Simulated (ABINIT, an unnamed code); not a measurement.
# SrCl2 (Fm-3m): response to strain, field and displacements, part 2 of 3

Aim: elastic and dielectric response of SrCl2 (Fm-3m).

ABINIT 10.8.3; DFT LDA, scalar-relativistic, plane waves, PseudoDojo norm-conserving pseudopotentials.

So far. Step 3 (Relaxation): The volume changes by -7.4 % in this run and stands -7.4 % from the first cell. The relaxed cell has a = 6.799 Å (conventional setting).

### 6. Linear response at Γ

The derivative of the wavefunctions by k comes first, since the response to a field is built on it; then the field and the displacements that symmetry doesn't supply are solved at q = 0. Strain perturbations add the elastic tensor; with an inversion centre the piezoelectric one vanishes.

It reads the wavefunctions written in step 4.

Contents of dfpt_gamma.abi:

```
ndtset 2

# common to the responses
getwfk_filepath "gso_WFK"
kptopt 2
nqpt 1
qpt 0.0 0.0 0.0
asr 0
chneut 0

# d/dk
rfelfd1 2
rfdir1 1 1 1
iscf1 -3
tolwfr1 1.0d-20

# displacements, field, strain
rfphon2 1
rfatpol2 1 3
rfdir2 1 1 1
rfelfd2 3
getddk2 1
rfstrs2 3
tolvrs2 1.0d-10
prtwf2 0

# basis, mesh and filling
ecut 35.0
ecutsm 3.0
ngkpt 4 4 4
nshiftk 4
shiftk 
    0.5 0.5 0.5
    0.5 0.0 0.0
    0.0 0.5 0.0
    0.0 0.0 0.5
istwfk *1
occopt 1
nband 12
nstep 100
diemac 9.0
prtebands 0
prtgsr 0
useylm 1

# cell and atoms
acell 3*1.0 Angstrom
rprim 
    -3.399518845 0.0 3.399518845
    0.0 3.399518845 3.399518845
    -3.399518845 3.399518845 0.0
ntypat 2
znucl 38 17
natom 3
typat 1 2 2
xred 
    0.0 0.0 0.0
    0.75 0.75 0.75
    0.25 0.25 0.25
pp_dirpath "./pseudo"
pseudos "Sr.upf, Cl.upf"
```

Started as:

```console
$ OMP_NUM_THREADS=1 mpirun -n 4 abinit dfpt_gamma.abi > dfpt_gamma.log
```

Numbers of over 12 decimals in the logs are rounded to 6 here.

dfpt_gamma.abo, the main output file:

```text
[banners, grids, parts of the stress and lines that vanish by symmetry left out]
- input  file    -> dfpt_gamma.abi
- output file    -> dfpt_gamma.abo
- root for input  files -> dfpt_gammai
[...]
DATASET    1 : space group Fm -3 m (#225); Bravais cF (face-center cubic)
[...]
nfft =      125000          nkpt =         128
[...]
DATASET    2 : space group Fm -3 m (#225); Bravais cF (face-center cubic)
[...]
nfft =      125000          nkpt =         128
[...]
== DATASET  1 ==================================================================
[...]
cutoff_energies: {ecut:  35.0, pawecutdg:  -1.0, }
[...]
- 17.00000   7.00000  180309                  znucl, zion, pspdat
[...]
Perturbation : derivative vs k along direction   1
[...]
-ETOT  1  -16.399046623245     -1.640E+01 5.451E-02 0.000E+00
 ETOT  2  -16.429510221872     -3.046E-02 1.905E-04 0.000E+00
 ETOT  3  -16.429630597501     -1.204E-04 1.225E-06 0.000E+00
 ETOT  4  -16.429631249416     -6.519E-07 8.742E-09 0.000E+00
 ETOT  5  -16.429631253398     -3.983E-09 1.077E-10 0.000E+00
[...]
At SCF step   10   max residual=  9.96E-21 < tolwfr=  1.00E-20 =>converged.
[...]
Perturbation : derivative vs k along direction   2
[...]
-ETOT  1  -16.399046622994     -1.640E+01 5.451E-02 0.000E+00
[...]
At SCF step   10   max residual=  9.96E-21 < tolwfr=  1.00E-20 =>converged.
[...]
Perturbation : derivative vs k along direction   3
[...]
-ETOT  1  -16.399046622742     -1.640E+01 5.451E-02 0.000E+00
[...]
At SCF step   10   max residual=  9.96E-21 < tolwfr=  1.00E-20 =>converged.
[...]
1        1       1.3476490332   -0.0000000000
     1        2      -0.6738245166    0.0000000000
     1        3      -0.6738245166    0.0000000000
     2        1      -0.6738245166    0.0000000000
     2        2       1.3476490332    0.0000000000
     2        3       0.6738245166    0.0000000000
     3        1      -0.6738245166    0.0000000000
     3        2       0.6738245166    0.0000000000
     3        3       1.3476490332   -0.0000000000
[...]
== DATASET  2 ==================================================================
[...]
cutoff_energies: {ecut:  35.0, pawecutdg:  -1.0, }
[...]
Perturbation : displacement of atom   1   along direction   1
[...]
-ETOT  1   4.567229     -2.056E+03 1.221E+01 9.233E+02
[...]
At SCF step   10       vres2   =  9.66E-12 < tolvrs=  1.00E-10 =>converged.
[...]
Perturbation : displacement of atom   2   along direction   1
[...]
-ETOT  1   3.882232     -1.021E+03 1.508E+00 2.814E+03
[...]
At SCF step   11       vres2   =  1.98E-11 < tolvrs=  1.00E-10 =>converged.
[...]
Perturbation : homogeneous electric field along direction   1
[...]
-ETOT  1  -54.815364528852     -5.482E+01 4.563E-01 3.373E+04
[...]
At SCF step   11       vres2   =  2.61E-11 < tolvrs=  1.00E-10 =>converged.
[...]
-ETOT  1   11.620094299941     -4.342E+01 4.696E-01 3.292E+04
[...]
At SCF step   11       vres2   =  7.52E-12 < tolvrs=  1.00E-10 =>converged.
[...]
-ETOT  1   11.619555633310     -4.342E+01 4.696E-01 3.291E+04
[...]
-ETOT  1   11.620176493258     -4.342E+01 4.696E-01 3.292E+04
[...]
-ETOT  1   2.864448     -2.515E+01 6.697E-02 1.295E+04
[...]
-ETOT  1   2.862995     -2.515E+01 6.697E-02 1.295E+04
[...]
At SCF step   10       vres2   =  4.85E-13 < tolvrs=  1.00E-10 =>converged.
[...]
-ETOT  1   2.864492     -2.515E+01 6.697E-02 1.295E+04
[...]
ETOT  9  0.374893      1.386E-12 1.568E-15 1.523E-10
 ETOT 10  0.374893     -1.229E-12 8.355E-17 4.900E-13
 At SCF step   10       vres2   =  4.90E-13 < tolvrs=  1.00E-10 =>converged.
[...]
Dielectric tensor, in cartesian coordinates,
[...]
1    5   1    5         3.1285309775        -0.0000000000
   1    5   2    5        -0.0000000000        -0.0000000000
   1    5   3    5        -0.0000000000        -0.0000000000
   2    5   1    5        -0.0000000000        -0.0000000000
   2    5   2    5         3.1285309775        -0.0000000000
   2    5   3    5         0.0000000000        -0.0000000000
   3    5   1    5        -0.0000000000        -0.0000000000
   3    5   2    5         0.0000000000        -0.0000000000
   3    5   3    5         3.1285309775        -0.0000000000
  Effective charges, in cartesian coordinates,
[...]
1    1   1    5         2.4887807891         0.0000000000
   2    1   1    5        -0.0000000000         0.0000000000
   3    1   1    5         0.0000000000         0.0000000000
   1    2   1    5        -1.2437431664         0.0000000000
   2    2   1    5         0.0000000000         0.0000000000
[...]
Effective charges, in cartesian coordinates,
[...]
Rigid-atom elastic tensor , in cartesian coordinates,
[...]
Rigid-atom proper piezoelectric tensor, in cartesian coordinates,
[...]
2    5   2    7         0.0000000000         0.0000000000
   2    5   3    7         0.0000000000         0.0000000000
   3    5   1    6         0.0000000000         0.0000000000
   3    5   2    6         0.0000000000         0.0000000000
   3    5   3    6         0.0000000000         0.0000000000
   3    5   1    7         0.0000000000         0.0000000000
   3    5   2    7         0.0000000000         0.0000000000
   3    5   3    7         0.0000000000         0.0000000000
  Phonon wavevector (reduced coordinates) :  0.00000  0.00000  0.00000
 Phonon energies in Hartree :
[...]
Phonon frequencies in cm-1    :
-  1.000351E-01  1.000358E-01  1.000378E-01  1.553461E+02  1.553461E+02
-  1.553461E+02  1.915567E+02  1.915567E+02  1.915567E+02
  Phonon at Gamma, with non-analyticity in the
[...]
Phonon energies in Hartree :
[...]
Phonon frequencies in cm-1    :
-  1.000351E-01  1.000358E-01  1.044776E-01  1.553461E+02  1.553461E+02
-  1.915567E+02  1.915567E+02  1.915567E+02  2.361159E+02
  Phonon at Gamma, with non-analyticity in the
[...]
Phonon energies in Hartree :
[...]
Phonon frequencies in cm-1    :
-  1.000351E-01  1.000378E-01  1.044757E-01  1.553461E+02  1.553461E+02
-  1.915567E+02  1.915567E+02  1.915567E+02  2.361159E+02
  Phonon at Gamma, with non-analyticity in the
[...]
Phonon energies in Hartree :
[...]
Phonon frequencies in cm-1    :
-  1.000358E-01  1.000378E-01  1.044751E-01  1.553461E+02  1.553461E+02
-  1.915567E+02  1.915567E+02  1.915567E+02  2.361159E+02
[...]
fcart2     0.0000000000E+00  0.0000000000E+00  0.0000000000E+00
           strten2     0.0000000000E+00  0.0000000000E+00  0.0000000000E+00
================================================================================
```

Numbers from this step:

```yaml
miss_of_the_charge_sum_rule: 0.001294 e
largest_acoustic_frequency_at_the_zone_centre_before_the_sum_rule: 0.1 cm⁻¹
highest_optical_zone_centre_mode_no_lo_to_term: 191.6 cm⁻¹
lowest_optical_zone_centre_mode: 155.3 cm⁻¹
mean_high_frequency_dielectric_constant: 3.128
largest_born_charge_in_size_third_of_the_trace: 2.489 e
```

Born charge (rows field, columns displacement), before the sum rule (e), principal values of the symmetric part by kind of site:

| atom | atoms with these values | low | middle | high | mean |
| --- | --- | --- | --- | --- | --- |
| Sr1 | 1 | 2.49 | 2.49 | 2.49 | 2.49 |
| Cl2 | 2 | -1.24 | -1.24 | -1.24 | -1.24 |

In full for Cl2:

```
-1.24  0.00  0.00
 0.00 -1.24  0.00
 0.00  0.00 -1.24
```

High-frequency dielectric tensor:

```
3.13 0.00 0.00
0.00 3.13 0.00
0.00 0.00 3.13
```

The acoustic modes at Γ come out as far as 0.1 cm⁻¹ from zero, where they should vanish, a small numerical error; the Born charges miss their sum rule by 0.0013 e, which is good.

### 7. Zone-centre analysis

anaddb reads the merged derivatives, imposes the acoustic sum rule and charge neutrality, and adds the LO-TO term along chosen directions. Relaxed-ion constants follow from the clamped ones, the internal strain and the force constants.

Contents of anaddb.abi:

```
ddb_filepath "gamma_DDB"
output_file "anaddb.abo"
outdata_prefix "anaddb"
asr 1
chneut 1
enunit 2
eivec 1
nph1l 1
qph1l 0.0 0.0 0.0 1.0
dieflag 3
nph2l 3
qph2l 
    1.0 0.0 0.0 0.0
    0.0 0.0 1.0 0.0
    1.0 1.0 1.0 0.0
elaflag 3
instrflag 1
```

Contents of mrgddb.in:

```
gamma_DDB
merged
2
dfpt_gammao_DS2_DDB
gso_DDB
```

Started as:

```console
$ mrgddb < mrgddb.in > mrgddb.log
$ OMP_NUM_THREADS=1 anaddb anaddb.abi > anaddb.log
```

anaddb.abo, the main output file:

```text
[banners, grids, parts of the stress and lines that vanish by symmetry left out]
-outvars_anaddb: echo values of input variables ----------------------

 Flags :
[...]
Dielectric Tensor and Effective Charges
[...]
Effective charge tensors after
[...]
Phonon wavevector (reduced coordinates) :  0.00000  0.00000  0.00000
 Phonon energies in Hartree :
[...]
Phonon energies in meV     :
-  0.000000E+00  0.000000E+00  0.000000E+00  1.926046E+01  1.926046E+01
-  1.926046E+01  2.375002E+01  2.375002E+01  2.375002E+01
 Phonon frequencies in cm-1    :
-  0.000000E+00  0.000000E+00  0.000000E+00  1.553461E+02  1.553461E+02
-  1.553461E+02  1.915568E+02  1.915568E+02  1.915568E+02
 Phonon frequencies in Thz     :
-  0.000000E+00  0.000000E+00  0.000000E+00  4.657158E+00  4.657158E+00
-  4.657158E+00  5.742728E+00  5.742728E+00  5.742728E+00
 Phonon energies in Kelvin  :
-  0.000000E+00  0.000000E+00  0.000000E+00  2.235083E+02  2.235083E+02
-  2.235083E+02  2.756075E+02  2.756075E+02  2.756075E+02
[...]
-  1  0.00000000E+00  0.00000000E+00 -1.86024680E-03
-     0.00000000E+00  0.00000000E+00  0.00000000E+00
-  2  0.00000000E+00  0.00000000E+00 -1.86024636E-03
-     0.00000000E+00  0.00000000E+00  0.00000000E+00
-  3  0.00000000E+00  0.00000000E+00 -1.86024636E-03
-     0.00000000E+00  0.00000000E+00  0.00000000E+00
[...]
-  1  0.00000000E+00  1.86024680E-03  0.00000000E+00
-     0.00000000E+00  0.00000000E+00  0.00000000E+00
-  2  0.00000000E+00  1.86024636E-03  0.00000000E+00
-     0.00000000E+00  0.00000000E+00  0.00000000E+00
-  3  0.00000000E+00  1.86024636E-03  0.00000000E+00
-     0.00000000E+00  0.00000000E+00  0.00000000E+00
[...]
-  1  1.86024680E-03  0.00000000E+00  0.00000000E+00
-     0.00000000E+00  0.00000000E+00  0.00000000E+00
-  2  1.86024636E-03  0.00000000E+00  0.00000000E+00
-     0.00000000E+00  0.00000000E+00  0.00000000E+00
-  3  1.86024636E-03  0.00000000E+00  0.00000000E+00
-     0.00000000E+00  0.00000000E+00  0.00000000E+00
[...]
-  1  0.00000000E+00  0.00000000E+00  1.67343364E-03
-     0.00000000E+00  0.00000000E+00  0.00000000E+00
[...]
-     0.00000000E+00  0.00000000E+00  0.00000000E+00
[...]
-     0.00000000E+00  0.00000000E+00  0.00000000E+00
[...]
-     0.00000000E+00  0.00000000E+00  0.00000000E+00
[...]
-     0.00000000E+00  0.00000000E+00  0.00000000E+00
[...]
-     1          0.000000     0.000000    -0.000000     0.000000
-     2          0.000000     0.000000     0.000000     0.000000
-     3          0.000000    -0.000000     0.000000     0.000000
-     4          0.000008     0.000033     2.763030     2.763030
-     5          0.000041    -2.763030     0.000033     2.763030
-     6          2.763030     0.000041    -0.000008     2.763030
-     7         -0.000000     0.000000    -0.000000     0.000000
-     8          0.000000     0.000000    -0.000000     0.000000
-     9         -0.000000    -0.000000    -0.000000     0.000000
[...]
-   1     Real    0.0000E+00  0.0000E+00  0.0000E+00  0.0000E+00  0.0000E+00  0.0000E+00  0.0000E+00
[...]
-   2     Real    0.0000E+00  0.0000E+00  0.0000E+00  0.0000E+00  0.0000E+00  0.0000E+00  0.0000E+00
[...]
-   3     Real    0.0000E+00  0.0000E+00  0.0000E+00  0.0000E+00  0.0000E+00  0.0000E+00  0.0000E+00
[...]
-   4     Real    0.0000E+00  1.2248E-14  8.6672E-05  0.0000E+00  2.4499E-10  1.0303E-09  8.6672E-05
[...]
-   5     Real    1.9286E-14  8.6672E-05  1.2248E-14 -1.2929E-09  1.5369E-14 -1.0303E-09  8.6672E-05
[...]
-   6     Real    8.6672E-05  1.9286E-14  0.0000E+00  1.2929E-09 -2.4501E-10  0.0000E+00  8.6672E-05
[...]
-   7     Real    0.0000E+00  0.0000E+00  0.0000E+00  0.0000E+00  0.0000E+00  0.0000E+00  0.0000E+00
[...]
-   8     Real    0.0000E+00  0.0000E+00  0.0000E+00  0.0000E+00  0.0000E+00  0.0000E+00  0.0000E+00
[...]
-   9     Real    0.0000E+00  0.0000E+00  0.0000E+00  0.0000E+00  0.0000E+00  0.0000E+00  0.0000E+00
[...]
Phonon at Gamma, with non-analyticity in the
[...]
Phonon energies in Hartree :
[...]
Phonon energies in meV     :
-  0.000000E+00  0.000000E+00  0.000000E+00  1.926046E+01  1.926046E+01
[...]
Phonon frequencies in cm-1    :
[...]
Phonon frequencies in Thz     :
[...]
Phonon energies in Kelvin  :
[...]
Phonon at Gamma, with non-analyticity in the
[...]
Phonon energies in Hartree :
[...]
Phonon energies in meV     :
-  0.000000E+00  0.000000E+00  0.000000E+00  1.926046E+01  1.926046E+01
[...]
Phonon frequencies in cm-1    :
-  0.000000E+00  0.000000E+00  0.000000E+00  1.553461E+02  1.553461E+02
[...]
Phonon frequencies in Thz     :
-  0.000000E+00  0.000000E+00  0.000000E+00  4.657158E+00  4.657158E+00
[...]
Phonon energies in Kelvin  :
-  0.000000E+00  0.000000E+00  0.000000E+00  2.235083E+02  2.235083E+02
[...]
-     0.00000000E+00  0.00000000E+00  0.00000000E+00
[...]
-     0.00000000E+00  0.00000000E+00  0.00000000E+00
[...]
Phonon at Gamma, with non-analyticity in the
[...]
Phonon energies in Hartree :
[...]
Phonon energies in meV     :
-  0.000000E+00  0.000000E+00  0.000000E+00  1.926046E+01  1.926046E+01
-  2.375002E+01  2.375002E+01  2.375002E+01  2.927654E+01
 Phonon frequencies in cm-1    :
-  0.000000E+00  0.000000E+00  0.000000E+00  1.553461E+02  1.553461E+02
-  1.915568E+02  1.915568E+02  1.915568E+02  2.361312E+02
 Phonon frequencies in Thz     :
-  0.000000E+00  0.000000E+00  0.000000E+00  4.657158E+00  4.657158E+00
-  5.742728E+00  5.742728E+00  5.742728E+00  7.079036E+00
 Phonon energies in Kelvin  :
-  0.000000E+00  0.000000E+00  0.000000E+00  2.235083E+02  2.235083E+02
-  2.756075E+02  2.756075E+02  2.756075E+02  3.397401E+02
[...]
-  1  2.12572336E-07  9.35740518E-07 -1.86024652E-03
-     0.00000000E+00  0.00000000E+00  0.00000000E+00
-  2  2.12489106E-07  9.35657116E-07 -1.86024616E-03
-     0.00000000E+00  0.00000000E+00  0.00000000E+00
[...]
-     0.00000000E+00  0.00000000E+00  0.00000000E+00
[...]
-     0.00000000E+00  0.00000000E+00  0.00000000E+00
[...]
-  2  2.78150787E-03  0.00000000E+00  0.00000000E+00
-     0.00000000E+00  0.00000000E+00  0.00000000E+00
-  3 -2.78150787E-03  0.00000000E+00  0.00000000E+00
-     0.00000000E+00  0.00000000E+00  0.00000000E+00
[...]
Direction                     Dielectric constant
[...]
Elastic Tensor (clamped ion) (unit:10^2GP):
[...]
Elastic Tensor (relaxed ion) (unit:10^2GP):
[...]
0.0000000  -0.0000000  -0.0000000   0.0000000   8.5924152   0.0000000
  -0.0000000  -0.0000000   0.0000000  -0.0000000   0.0000000   8.5924152
-
```

Numbers from this step:

```
mean static dielectric constant      : 7.229
highest mode moved by the LO-TO term : 236.1 cm⁻¹
```

No LO-TO term; unit eigenvectors of the mass-weighted matrix, from anaddb's displacements. Modes at Γ, with each element's share of the kinetic energy:

| mode | frequency (cm⁻¹) | symmetry | Sr % | Cl % |
| --- | --- | --- | --- | --- |
| 1 | 0.0 | acoustic | 55 | 45 |
| 2 | 0.0 | acoustic | 55 | 45 |
| 3 | 0.0 | acoustic | 55 | 45 |
| 4 | 155.3 | T1u | 45 | 55 |
| 5 | 155.3 | T1u | 45 | 55 |
| 6 | 155.3 | T1u | 45 | 55 |
| 7 | 191.6 | T2g | 0 | 100 |
| 8 | 191.6 | T2g | 0 | 100 |
| 9 | 191.6 | T2g | 0 | 100 |

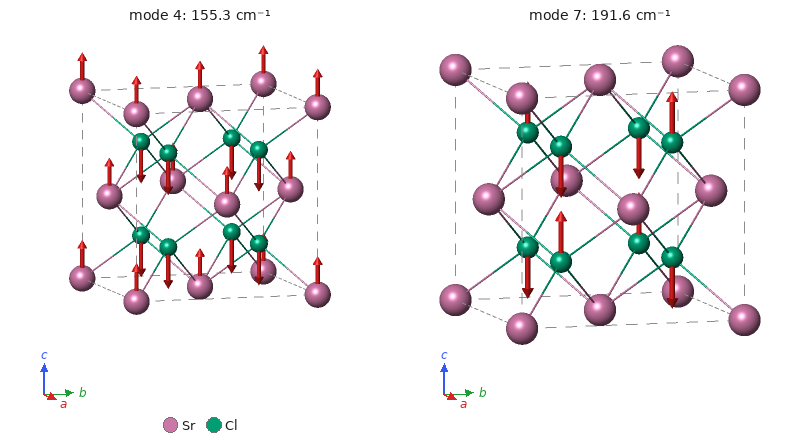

Displacement patterns of modes 4 and 7 at Γ; arrows are exaggerated. Some periodic images of atoms are drawn too.

Trace of the oscillator strength, degenerate modes summed. Infrared lines, with heights relative to the strongest:

| position (cm⁻¹) | lines merged | IR intensity, relative |
| --- | --- | --- |
| 155 | 3 | 100 |
| 192 | 3 | 0.0 |

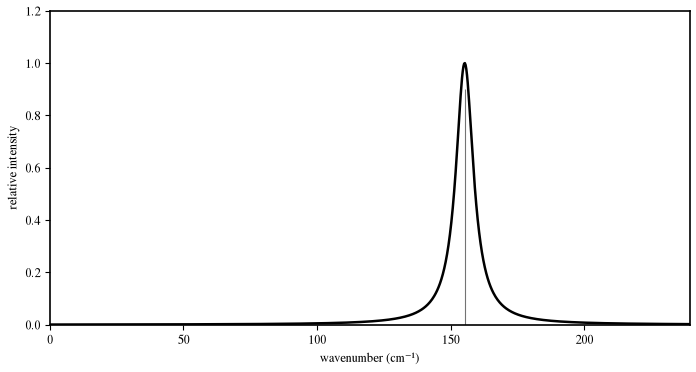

The infrared spectrum, broadened with Lorentzians of width 8 cm⁻¹; bars mark the lines.

Static dielectric tensor (ions relaxed, fixed cell):

```
7.23 0.00 0.00
0.00 7.23 0.00
0.00 0.00 7.23
```

C, clamped ions (GPa):

```
81.88 25.25 25.25  0.00  0.00  0.00
25.25 81.88 25.25  0.00  0.00  0.00
25.25 25.25 81.88  0.00  0.00  0.00
 0.00  0.00  0.00 20.80  0.00  0.00
 0.00  0.00  0.00  0.00 20.80  0.00
 0.00  0.00  0.00  0.00  0.00 20.80
```

C, relaxed ions (GPa):

```
81.88 25.25 25.25  0.00  0.00  0.00
25.25 81.88 25.25  0.00  0.00  0.00
25.25 25.25 81.88  0.00  0.00  0.00
 0.00  0.00  0.00 11.64  0.00  0.00
 0.00  0.00  0.00  0.00 11.64  0.00
 0.00  0.00  0.00  0.00  0.00 11.64
```

The rule moves no optical mode by more than 0.1 cm⁻¹.

(Continued in part 3 of 3.)

[Host names and launcher messages were left out of these logs when they were recorded.]

[Logs are printed without paths, hosts, clocks, repeated set-up lines and the standing remarks that a program may print on its own settings, such as how far it seeks lower states.]

[Hosts, paths, dates, database ids (printed as entryN), source tags and the programs' standing remarks are cut or masked in the printed files.]
